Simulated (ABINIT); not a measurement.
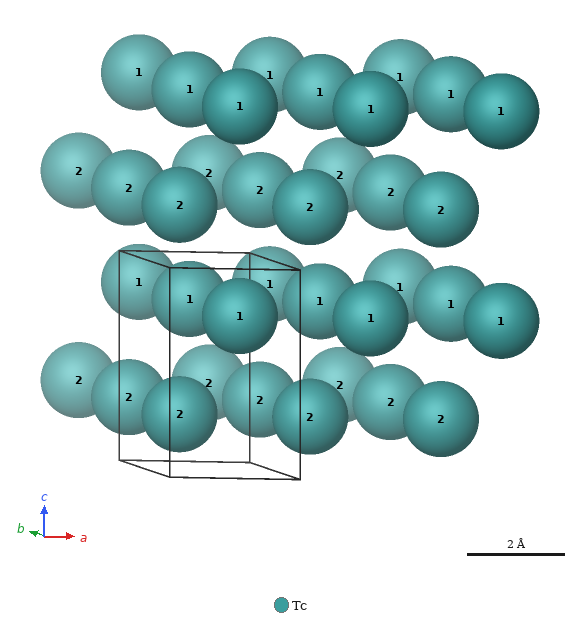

*The structure (spheres-only view of the cell of the calculation, repeated 3 × 3 × 2, seen slightly off an axis; atoms are numbered from 1 in the order of the input). An atom can appear more than once, as a periodic image.*

**Tc: positron calculation (part 1 of 2)**

Tc (P6₃/mmc, 2 atoms in the cell), computed with Kohn-Sham DFT of a periodic cell, LDA, JTH PAW LDA v2.0, no spin polarisation (ABINIT 10.8.3).

The structure derives from an entry of the Crystallography Open Database.

**The input**
```
# Datasets
ndtset 2

# Pseudopotentials
pp_dirpath "./"
pseudos "Tc.LDA_PW-JTH.xml"

# Structure
acell 5.1778495815 5.1778495815 8.3110154961
rprim
     1.0000000000     0.0000000000     0.0000000000
    -0.5000000000     0.8660254038     0.0000000000
     0.0000000000     0.0000000000     1.0000000000
ntypat 1
znucl 43
natom 2
typat 1 1
xred
            2/3            1/3            3/4
            1/3            2/3            1/4

# Plane-wave basis
ecut 13.0
pawecutdg 26.0

# Exchange and correlation
ixc 7

# SCF cycle
nstep 80

# Output
iomode 3
prteig 0
prtebands 0
prtwf 0

# Dataset 1: electrons
kptopt1 1
ngkpt1 8 8 4
nshiftk1 1
shiftk1 0.0 0.0 0.0
nband1 19
occopt1 6
tsmear1 0.1 eV
tolvrs1 1.0e-10
prtden1 1

# Dataset 2: positron in the electrons' density
positron2 1
ixcpositron2 1
getden2 1
kptopt2 0
nkpt2 1
kpt2 0.0 0.0 0.0
nband2 1
occopt2 2
occ2 1.0
posocc2 1.0
toldfe2 1.0e-7
nline2 10
nnsclo2 2
optforces2 0
optstress2 0
prtden2 0
```

Machine: 1 thread of Intel Xeon (Granite Rapids), 32 GiB of memory available, shared host.

Launch command:
```bash
abinit run.abi > log 2>&1
```

**What the program printed**
```
.Version 10.8.3 of ABINIT
 DATASET    1 : space group P6_3/m m c (#194); Bravais hP (primitive hexag.)
================================================================================
 Values of the parameters that define the memory need for DATASET  1.
     intxc =       0    ionmov =       0      iscf =      17    lmnmax =      18
     lnmax =       6     mgfft =      30  mpssoang =       3    mqgrid =    3001
     natom =       2  nloc_mem =       2    nspden =       1   nspinor =       1
    nsppol =       1      nsym =      24    n1xccc =       1    ntypat =       1
    occopt =       6   xclevel =       1
       mpw =         438          nfft =        9720          nkpt =          30
 PAW method is used; the additional fine FFT grid is defined by:
   mgfftf=        40    nfftf =     23040
================================================================================
================================================================================

 DATASET    2 : space group P6_3/m m c (#194); Bravais hP (primitive hexag.)
================================================================================
 Values of the parameters that define the memory need for DATASET  2.
     intxc =       0    ionmov =       0      iscf =      17    lmnmax =      18
     lnmax =       6     mgfft =      30  mpssoang =       3    mqgrid =    3001
     natom =       2  nloc_mem =       2    nspden =       1   nspinor =       1
    nsppol =       1      nsym =      24    n1xccc =       1    ntypat =       1
    occopt =       2   xclevel =       1
       mpw =         208          nfft =        9720          nkpt =           1
 PAW method is used; the additional fine FFT grid is defined by:
   mgfftf=        40    nfftf =     23040
================================================================================
================================================================================

--------------------------------------------------------------------------------
------------- Echo of variables that govern the present computation ------------
--------------------------------------------------------------------------------
 -outvars: echo values of preprocessed input variables --------
            acell      5.1778495815E+00  5.1778495815E+00  8.3110154961E+00 Bohr
              amu      9.89062000E+01
             ecut      1.30000000E+01 Hartree
           getden1          0
           getden2          1
              ixc           7
           jdtset        1    2
           kptopt1          1
           kptopt2          0
         kptrlatt        8    0    0      0    8    0      0    0    4
          kptrlen1     3.32440620E+01
          kptrlen2     3.00000000E+01
            natom           2
            nband1         19
            nband2          1
           ndtset           2
            ngfft          18      18      30
          ngfftdg          24      24      40
             nkpt1         30
             nkpt2          1
            nline1          4
            nline2         10
           nnsclo1          0
           nnsclo2          2
            nstep          80
             nsym          24
           ntypat           1
           occopt1          6
           occopt2          2
        optforces1          2
        optforces2          0
        optstress1          1
        optstress2          0
        pawecutdg      2.60000000E+01 Hartree
         positron1          0
         positron2          1
           prtden1          1
           prtden2          0
        prtebands           0
           prteig           0
            prtwf           0
            rprim      1.0000000000E+00  0.0000000000E+00  0.0000000000E+00
                      -5.0000000000E-01  8.6602540380E-01  0.0000000000E+00
                       0.0000000000E+00  0.0000000000E+00  1.0000000000E+00
           shiftk1     0.00000000E+00  0.00000000E+00  0.00000000E+00
           shiftk2     5.00000000E-01  5.00000000E-01  5.00000000E-01
          spgroup         194
           toldfe1     0.00000000E+00 Hartree
           toldfe2     1.00000000E-07 Hartree
           tolvrs1     1.00000000E-10
           tolvrs2     0.00000000E+00
           tsmear1     3.67493222E-03 Hartree
           tsmear2     1.00000000E-02 Hartree
            typat      1  1
           useylm           1
           xangst      1.3699999991E+00  7.9096986827E-01  3.2984999978E+00
                      -2.0280073903E-16  1.5819397365E+00  1.0994999993E+00
            xcart      2.5889247908E+00  1.4947164249E+00  6.2332616221E+00
                      -3.8323785490E-16  2.9894328498E+00  2.0777538740E+00
             xred      6.6666666667E-01  3.3333333333E-01  7.5000000000E-01
                       3.3333333333E-01  6.6666666667E-01  2.5000000000E-01
            znucl       43.00000

================================================================================

 chkinp: Checking input parameters for consistency, jdtset=   1.

 chkinp: Checking input parameters for consistency, jdtset=   2.

================================================================================
== DATASET  1 ==================================================================

--- !DatasetInfo
iteration_state: {dtset: 1, }
dimensions: {natom: 2, nkpt: 30, mband: 19, nsppol: 1, nspinor: 1, nspden: 1, mpw: 438, }
cutoff_energies: {ecut:  13.0, pawecutdg:  26.0, }
electrons: {nelect:   3.00000000E+01, charge:   0.00000000E+00, occopt:   6.00000000E+00, tsmear:   3.67493222E-03, }
meta: {optdriver: 0, ionmov: 0, optcell: 0, iscf: 17, paral_kgb: 0, }
...

 Exchange-correlation functional for the present dataset will be:
  LDA: Perdew-Wang 92 LSD fit to Ceperley-Alder data - ixc=7
  J.P.Perdew and Y.Wang, PRB 45, 13244 (1992)

 Real(R)+Recip(G) space primitive vectors, cartesian coordinates (Bohr,Bohr^-1):
 R(1)=  5.1778496  0.0000000  0.0000000  G(1)=  0.1931304  0.1115039  0.0000000
 R(2)= -2.5889248  4.4841493  0.0000000  G(2)=  0.0000000  0.2230077  0.0000000
 R(3)=  0.0000000  0.0000000  8.3110155  G(3)=  0.0000000  0.0000000  0.1203222
 Unit cell volume ucvol=  1.9296724E+02 bohr^3
 Angles (23,13,12)=  9.00000000E+01  9.00000000E+01  1.20000000E+02 degrees

 Coarse grid specifications (used for wave-functions):

 getcut: wavevector=  0.0000  0.0000  0.0000  ngfft=  18  18  30
         ecut(hartree)=     13.000   => boxcut(ratio)=   2.14624

 Fine grid specifications (used for densities):

 getcut: wavevector=  0.0000  0.0000  0.0000  ngfft=  24  24  40
         ecut(hartree)=     26.000   => boxcut(ratio)=   2.01934

--- Pseudopotential description ------------------------------------------------
- pspini: atom type   1  psp file is ./Tc.LDA_PW-JTH.xml
 Pseudopotential format is: paw10
 basis_size (lnmax)=  6 (lmn_size= 18), orbitals=   0   0   1   1   2   2
 Spheres core radius: rc_sph= 2.20875973
 Shapefunction is SIN type: shapef(r)=[sin(pi*r/rshp)/(pi*r/rshp)]**2
 Radius for shape functions =  2.00096507
 Compensation charge density is not taken into account in XC energy/potential

   1.07816377E+03                                ecore*ucvol(ha*bohr**3)
--------------------------------------------------------------------------------

================================================================================

--- !BeginCycle
iteration_state: {dtset: 1, }
solver: {iscf: 17, nstep: 80, nline: 4, wfoptalg: 10, }
tolerances: {tolvrs: 1.00E-10, }
...

     iter   Etot(hartree)      deltaE(h)  residm     nres2
 ETOT  1  -163.08927695530    -1.631E+02 9.122E-01 7.175E+00
 ETOT  2  -163.51212721364    -4.229E-01 2.085E-02 1.517E+00
 ETOT  3  -163.51127586865     8.513E-04 1.366E-02 3.462E-01
 ETOT  4  -163.51111054515     1.653E-04 1.158E-03 4.149E-03
 ETOT  5  -163.51111424733    -3.702E-06 5.012E-04 5.113E-05
 ETOT  6  -163.51111450871    -2.614E-07 1.187E-03 3.444E-06
 ETOT  7  -163.51111450374     4.969E-09 3.523E-04 3.045E-07
 ETOT  8  -163.51111450332     4.222E-10 7.238E-04 9.662E-10
 ETOT  9  -163.51111450332    -3.212E-12 1.464E-04 5.325E-10
 ETOT 10  -163.51111450332    -1.478E-12 2.696E-04 1.999E-11

 At SCF step   10       nres2   =  2.00E-11 < tolvrs=  1.00E-10 =>converged.

 Cartesian components of stress tensor (hartree/bohr^3)
  sigma(1 1)=  4.24950610E-04  sigma(3 2)=  0.00000000E+00
  sigma(2 2)=  4.24950609E-04  sigma(3 1)=  0.00000000E+00
  sigma(3 3)=  5.14795908E-04  sigma(2 1)=  0.00000000E+00

--- !ResultsGS
iteration_state: {dtset: 1, }
comment   : Summary of ground state results
lattice_vectors:
- [  5.1778496,   0.0000000,   0.0000000, ]
- [ -2.5889248,   4.4841493,   0.0000000, ]
- [  0.0000000,   0.0000000,   8.3110155, ]
lattice_lengths: [   5.17785,    5.17785,    8.31102, ]
lattice_angles: [ 90.000,  90.000, 120.000, ] # degrees, (23, 13, 12)
lattice_volume:   1.9296724E+02
convergence: {deltae: -1.478E-12, res2:  1.999E-11, residm:  2.696E-04, diffor: null, }
etotal    :  -1.63511115E+02
entropy   :   0.00000000E+00
fermie    :   6.23473942E-01
cartesian_stress_tensor: # hartree/bohr^3
- [  4.24950610E-04,   0.00000000E+00,   0.00000000E+00, ]
- [  0.00000000E+00,   4.24950609E-04,   0.00000000E+00, ]
- [  0.00000000E+00,   0.00000000E+00,   5.14795908E-04, ]
pressure_GPa:  -1.3384E+01
xred      :
- [  6.6667E-01,   3.3333E-01,   7.5000E-01, Tc]
- [  3.3333E-01,   6.6667E-01,   2.5000E-01, Tc]
cartesian_forces: # hartree/bohr
- [  1.56009470E-28,  -3.00240364E-29,  -0.00000000E+00, ]
- [ -1.56009470E-28,   3.00240364E-29,  -0.00000000E+00, ]
force_length_stats: {min:   1.58872267E-28, max:   1.58872267E-28, mean:   1.58872267E-28, }
...

 Integrated electronic density in atomic spheres:
 ------------------------------------------------
 Atom  Sphere_radius  Integrated_density
    1        2.20876         12.50871328
    2        2.20876         12.50871328

================================================================================

 ----iterations are completed or convergence reached----

 Mean square residual over all n,k,spin=   47.782E-08; max=  26.956E-05
 reduced coordinates (array xred) for    2 atoms
       0.666666666667      0.333333333333      0.750000000000
       0.333333333333      0.666666666667      0.250000000000
 rms dE/dt=  5.8168E-28; max dE/dt=  1.0771E-27; dE/dt below (all hartree)
    1      -0.000000000000      0.000000000000      0.000000000000
    2       0.000000000000     -0.000000000000      0.000000000000

 cartesian coordinates (angstrom) at end:
    1      1.36999999907729     0.79096986827128     3.29849999776062
    2     -0.00000000000000     1.58193973654255     1.09949999925354

 cartesian forces (hartree/bohr) at end:
    1      0.00000000000000    -0.00000000000000    -0.00000000000000
    2     -0.00000000000000     0.00000000000000    -0.00000000000000
 frms,max,avg= 9.1724946E-29 1.5600947E-28   0.000E+00  0.000E+00  0.000E+00 h/b
```
